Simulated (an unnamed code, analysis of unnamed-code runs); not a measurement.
# V_S (site 1) (+1) in a 104-atom cell of Li9S3N (Pm-3m), part 2 of 2

Aim: the structure, spin and electronic states of V_S (site 1) in Li9S3N (Pm-3m) with charge +1. The model is a cell of 104 host atoms with 1 S taken out.

unnamed code; plane-wave PAW DFT, PBEsol; relaxation and single points of a defect supercell at fixed charge in a uniform background.

So far: Starting point; Geometry, PBEsol.

## 3. Single point

Level of this step: plane-wave PAW DFT, PBEsol; single point of a charged defect supercell on the structure relaxed with PBEsol (unnamed code).

This run also reports how far each state near the gap is spread, and the spin density at the nuclei.

Input file qp1_M1.point/input.yaml:

```yaml
crystal:
  checkpoint: "../qp1_M1.relax_smeared.run"
  host: checkpoint
total_charge: 1
basis:
  ecutwfc: 420
  xc_grid: 2
hamiltonian:
  xc: pbesol
kpoints:
  mp_grid: { grid: [1, 1, 1] }
magnetization:
  spin_polarized: true
  initial_magnetization: 1
  spin_locking: { lock_magnetization: hard }
scf:
  occupations: { method: fermi_dirac, width: 0.01 }
  max_iter: 80
output:
  forces: true
  eigenvalues: true
  charged_corrections:
    epsilon: 4.54
    static_epsilon: 11.18
    defect_position: [0.25, 0.5, 0.25]
  eigenstates: { localisation: true }
  populations: true
  efg: {}
  band_densities: [{ bands: [v1, v1] }, { bands: [c1, c1] }]
  write_density: true
  write_potential: true
  volumetric_format: npy
checkpoint:
  read: "../qp1_M1.relax_smeared.run"
  write: "../qp1_M1.point.run"
  compress: false
  write_wavefunctions: false
  write_every: 100000
```

Started as:

```sh
$ dft run input.yaml --threads 4 --pin off --max-ram 7536MiB --backend cpu --events-out ev --progress --plain --runs-dir out
```

Numbers of over 12 decimals in the logs are rounded to 6 here.

Output:

```text
[...]
crystal.checkpoint: the structure is that of <dir>, a `relax` run, at its step 4: its result, under pbesol at a charge of 1 e; 103 atoms read, 0 with a starting moment; crystal.structure_sha256 for this input is
[...]
Crystal: 103 atoms, lattice volume = 1298.402 Å³
Basis set: ecut = 420 eV, 25413 PW (Γ), exchange–correlation on 150×150×150 points (8 copies of the dense FFT grid, shifted against one another)
Bands: 300, of which v1, the nominal top of the filled ones, is band 197 counted from 1 (196 counted from 0)
Symmetry: 1 space group operations
[...]
k-points: 1
[...]
Stability of the state it starts from, as read at its close in the collinear treatment: not read negative (Ritz values of 1 − χ₀K, real part plus size of imaginary part, from 1.0 to 1.3, by its mixing steps under no symmetry); [...]
Starting moments: Σ|m| = 1 μB on 103 of 103 sites; this step starts from the density that it was given
[...]
SCF iter   1: F=—  HF=-38107.018814 eV  |F-HF|=—  |Δ(HF+E_count)|=         —  Δρ=8.43e-7 (↑8.16e-7 ↓8.43e-7)  dr2=4.16e-8  dr2_m=3.45e-11  M=1.000 μB ∫|m|=1.054 μB  β_m=0.30  ethr=3.35e-11  ⟨swp⟩=4.5  Hψ=1378  notcnv=0
[...]
SCF iter   2: F=-38107.018814 eV  HF=-38107.018814 eV  |F-HF|=1.76e-9  |Δ(HF+E_count)|=   5.62e-9  Δρ=2.69e-7 (↑2.38e-7 ↓2.69e-7)  dr2=3.01e-9  dr2_m=2.23e-11  M=1.000 μB ∫|m|=1.054 μB  ethr=1.06e-11  ⟨swp⟩=6.0  Hψ=1999  notcnv=0
SCF 1 converged in 2 iterations: F = -38107.018814 eV  dr2 = 3.01e-9
[...]
SCF converged after 2 iterations
[...]
Magnetization: 1.0000 μB (197.0000 up, 196.0000 down)
Absolute magnetization: 1.0541 μB (∫|ρ↑−ρ↓|, with the PAW one-centre terms)
[...]
Per-site moments (μB) at R_I (Å): [(4.0511546420766455e-5, 0.837833), (4.0734510943102484e-5, 0.837826), (0.00780132, 0.830592), [... 100 left out ...]
Free energy (F): -38107.018814 eV
[...]
Internal energy: -38107.018814 eV  (E = F + TS)
E sigma→0 (E₀):  -38107.018814 eV
Fermi energy:    4.731118 (↑ 5.148774, ↓ 4.345593) eV
[...]
--- Forces (eV/Å), atoms counted from 1 ---
  atom   1  Li     0.00016543     0.00014025     0.00046682
  atom   2  Li    -0.00021488    -0.00083656    -0.00009185
  atom   3  Li     0.00015662     0.00026294     0.00043311
  atom   4  Li    -0.00016460     0.00075319    -0.00028195
  [... 1 atom left out ...]
  atom   6  Li     0.00113367    -0.00009690    -0.00029241
  atom   7  Li     0.00030510     0.00035166     0.00014484
  atom   8  Li    -0.00066103    -0.00046533    -0.00023278
  [... 18 atoms left out ...]
  atom  27  Li    -0.00060993    -0.00045796     0.00031227
  atom  28  Li    -0.00051170     0.00015609    -0.00070759
  [... 2 atoms left out ...]
  atom  31  Li    -0.00031833    -0.00026512     0.00001356
  [... 1 atom left out ...]
  atom  33  Li     0.00023383    -0.00005957    -0.00010330
  [... 1 atom left out ...]
  atom  35  Li     0.00024681    -0.00047183    -0.00038495
  [... 68 atoms left out ...]
  max |Σ_I F_I| component: 7.19e-6 eV/Å
--- PAW observables at the nuclei: V_zz in 10²¹ V/m², potentials from the cell's mean, atoms counted from 1 ---
  [... 4 lines on atoms farther from the defect left out ...]
  atom   3  Li V_zz =    -0.339394   η = 0.4706   by run symmetry: allowed
            electrostatic potential = -165.775110 V   contact ρ = 93.139487 e/Å³   contact ρ_s (e/Å³): all electrons +0.024355, valence +0.022761
  atom   4  Li V_zz =    -0.339511   η = 0.4720   by run symmetry: allowed
[...]
atom   6  Li V_zz =    -0.339233   η = 0.4705   by run symmetry: allowed
[...]
atom   7  Li V_zz =    +0.022006   η = 0.0951   by run symmetry: allowed
[...]
atom   8  Li V_zz =    -0.339279   η = 0.4701   by run symmetry: allowed
[...]
atom  27  Li V_zz =    -0.339516   η = 0.4717   by run symmetry: allowed
[...]
atom  28  Li V_zz =    -0.339356   η = 0.4706   by run symmetry: allowed
[...]
atom  31  Li V_zz =    -0.339585   η = 0.4717   by run symmetry: allowed
[...]
atom  33  Li V_zz =    +0.022419   η = 0.0940   by run symmetry: allowed
[...]
atom  35  Li V_zz =    -0.339604   η = 0.4721   by run symmetry: allowed
[...]
--- Charged-cell corrections in eV (Makov–Payne, q = +1.000 e, ε = 4.540 of the electrons, 11.180 with the ions) ---
[...]
E_corr1          = +0.412447  (monopole, q²α_M/2εL)
  F Makov-Payne    = n/a  (the rows are of the electrons' constant alone; dft place-levels tells what screens the charge)
[...]
--- Band table (eV) ---
[...]
--- Löwdin populations: 103 sites ---
  site symbol       q [e]    m [muB]
     0     Li      2.3589     0.0016
     1     Li      2.3589     0.0016
     2     Li      2.3834     0.0534
     3     Li      2.3833     0.0532
  [... 1 atom left out ...]
     5     Li      2.3835     0.0535
     6     Li      2.3872     0.0308
     7     Li      2.3835     0.0536
  [... 18 atoms left out ...]
    26     Li      2.3833     0.0532
    27     Li      2.3834     0.0534
  [... 2 atoms left out ...]
    30     Li      2.3832     0.0531
  [... 1 atom left out ...]
    32     Li      2.3872     0.0308
  [... 1 atom left out ...]
    34     Li      2.3832     0.0531
  [... 68 atoms left out ...]
  spilling = 0.016378 (of n_electrons = 393.000000)
--- Band densities, each state counted as filled ---
  window                                       electrons  max residual (eV)  cut levels
  bands: [v1, v1]                    1.000000 + 1.000000             4.7e-5           0
  bands: [c1, c1]                    1.000000 + 1.000000             8.9e-6           0
```

It took 16 s on 4 threads of Intel Xeon 6975P-C (Granite Rapids), shared host; peak memory 2.4 GiB.

From eigenstates.tsv, first k-point; energies on the run's zero. The participation number counts the atoms that a state is spread over, of 103; bands count from 0.

```
spin  band  energy (eV)  occupation  participation  largest share on  share
down   190        3.423        1.00           18.9               N13   0.10
down   191        3.437        1.00           15.0               N13   0.15
down   192        3.437        1.00           15.1               N26   0.15
down   193        3.507        1.00           24.7               N26   0.08
down   194        3.533        1.00           21.2               N13   0.10
down   195        3.533        1.00           21.1               N26   0.10
down   196        5.151        0.00           24.3               Li6   0.07
down   197        6.011        0.00           86.3              Li93   0.01
down   198        6.169        0.00           86.5               Li6   0.02
down   199        6.604        0.00           64.5              Li71   0.04
down   200        7.337        0.00           85.4               S76   0.02
  up   191        3.432        1.00           14.4               N13   0.16
  up   192        3.432        1.00           14.4               N26   0.16
  up   193        3.502        1.00           24.7               N26   0.08
  up   194        3.527        1.00           20.8               N13   0.10
  up   195        3.527        1.00           20.7               N26   0.10
  up   196        4.311        1.00           21.3               Li6   0.07
  up   197        5.987        0.00           86.5               Li1   0.01
  up   198        6.054        0.00           89.1              Li42   0.01
  up   199        6.579        0.00           63.0              Li71   0.04
  up   200        6.941        0.00           15.7              Li33   0.14
  up   201        7.042        0.00           20.8               Li3   0.10
```

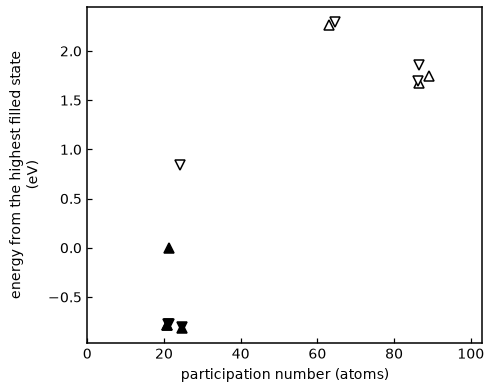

States next to the filling edge at the first k-point: energy against spread. Filled marks are occupied, open marks empty; triangles up and down are the spins.

Under PBEsol at the zone centre alone, the highest filled state is spin up, spread over 21 of 103 atoms, and the lowest empty one, 0.84 eV above it, is spin down, spread over 24 of 103 atoms.

Löwdin populations of the atoms near the centre, and their excess over far atoms of the same element, which can also hold differences between inequivalent host sites (the log counts sites from 0):

```
atom  distance from the centre (Å)  electrons  excess
Li28                          2.59      2.383   0.023
Li35                          2.59      2.383   0.023
 Li8                          2.59      2.383   0.023
 Li4                          2.60      2.383   0.023
Li27                          2.60      2.383   0.023
Li31                          2.60      2.383   0.023
 Li3                          2.60      2.383   0.023
 Li6                          2.60      2.383   0.023
```

The atoms' spheres hold 0.17 of the 1 μB, none over 0.02 μB.

Isotropic hyperfine couplings from the contact spin densities (Fermi contact term with core polarisation, no dipolar part), the largest:

```
atom  isotope  distance from the centre (Å)  contact spin density (e/Å³)  A (MHz)
 S25      33S                          7.71                        0.219     11.1
 S63      33S                          7.71                        0.219     11.1
S102      33S                          7.71                        0.144      7.3
 Li7      7Li                          2.92                       0.0249      6.4
Li33      7Li                          2.91                       0.0249      6.4
 Li8      7Li                          2.59                       0.0245      6.3
 Li6      7Li                          2.60                       0.0244      6.3
 Li3      7Li                          2.60                       0.0244      6.3
Li28      7Li                          2.59                       0.0243      6.3
 Li4      7Li                          2.60                       0.0242      6.2
```

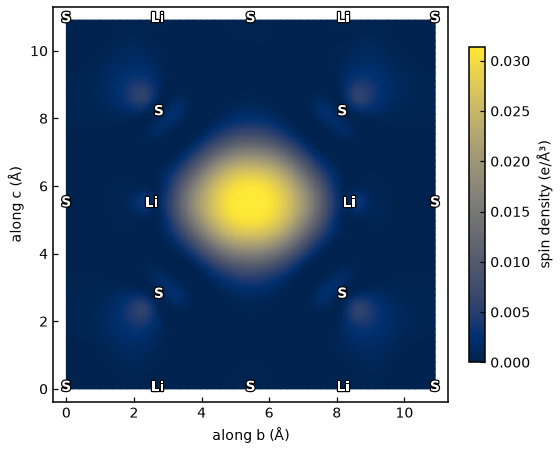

Spin density in the bc plane at fractional x = 0.250, through the centre, with atoms of Li and S within 0.45 Å of it.

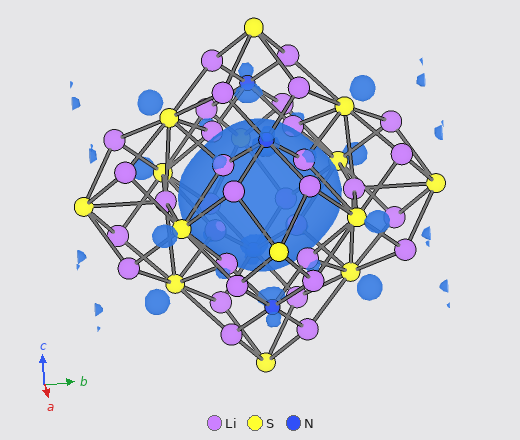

Surface of spin density = 0.0036 e/Å³, which holds about 70 % of the integral of its size. Atoms within 5.5 Å of the centre are drawn.

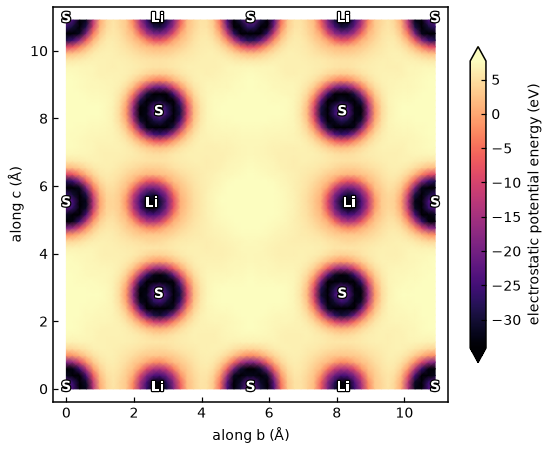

Electrostatic potential energy in the bc plane at fractional x = 0.250, through the centre, with atoms of Li and S within 0.45 Å of it. With pseudopotentials it is smooth inside the atoms' cores, unlike the true potential.

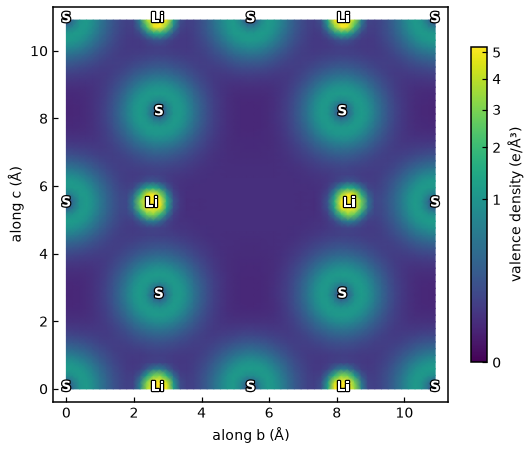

Valence density in the bc plane at fractional x = 0.250, through the centre, with atoms of Li and S within 0.45 Å of it. It is the smooth field of the valence electrons, not physical close to the nuclei. The colour scale is stretched toward low values.

From the caveats of place-levels on the PBEsol run of this state at the zone centre alone, each cut to its opening words:

- charge +1 (1 μB): its only k-point is the zone centre, where a defect's energies can be off by tenths of an eV or more

## 4. Results

- charge: +1
- total moment: 1.00 μB, locked in the input
- energy gained in the first finished relaxation of this state as set up: 1.78 eV, from the randomly displaced start
- largest displacement from the ideal sites: 0.19 Å
- atoms nearest to the centre: Li 2.59, Li 2.59, Li 2.59, Li 2.60, Li 2.60, Li 2.60, Li 2.60, Li 2.60 Å
- highest filled state at the first k-point: spin up, spread over 21 of 103 atoms
- lowest empty state at the first k-point: 0.84 eV above it, spin down, spread over 24 of 103 atoms
- largest contact hyperfine coupling: 11.1 MHz (33S, S25)

What this shows: At charge +1 the cell relaxes by 1.78 eV from its start (a figure that depends in part on that start) in its first finished relaxation; after the last one (PBEsol) atoms stand up to 0.19 Å from the ideal sites; at the first k-point the highest filled state is spread over 21 of 103 atoms and the lowest empty one lies 0.84 eV above it. place-levels (PBEsol) holds charge +1 at 1 μB. The energy fell by 1.781 eV from the randomly displaced start; against the sites as typed, Li7 ends farthest off, by 0.19 Å, once the mean shift is taken out. Against a neutral run at the same places, place-levels reads the difference in charge as narrow (1.82 Å where it is widest against the cell, wide from 1.89 Å); the carrier so read can be that of either run. Keep in mind: sampling at the zone centre alone can move energies of charged and open-shell states by tenths of an eV or more in cells of this size; PBEsol makes the gap too small and tends to spread out bound carriers.

[Logs are printed without paths, hosts, clocks, repeated set-up lines and the standing remarks that a program may print on its own settings, such as how far it seeks lower states.]

[Hosts, paths, dates, database ids (printed as entryN), source tags and the programs' standing remarks are cut or masked in the printed files.]

[A defect's name tells the site on which it was built; relaxed atoms can leave that site.]

[For some hosts the program warned that the k-mesh of the response run may be too coarse for force constants and the static dielectric constant; such warnings are not shown here.]
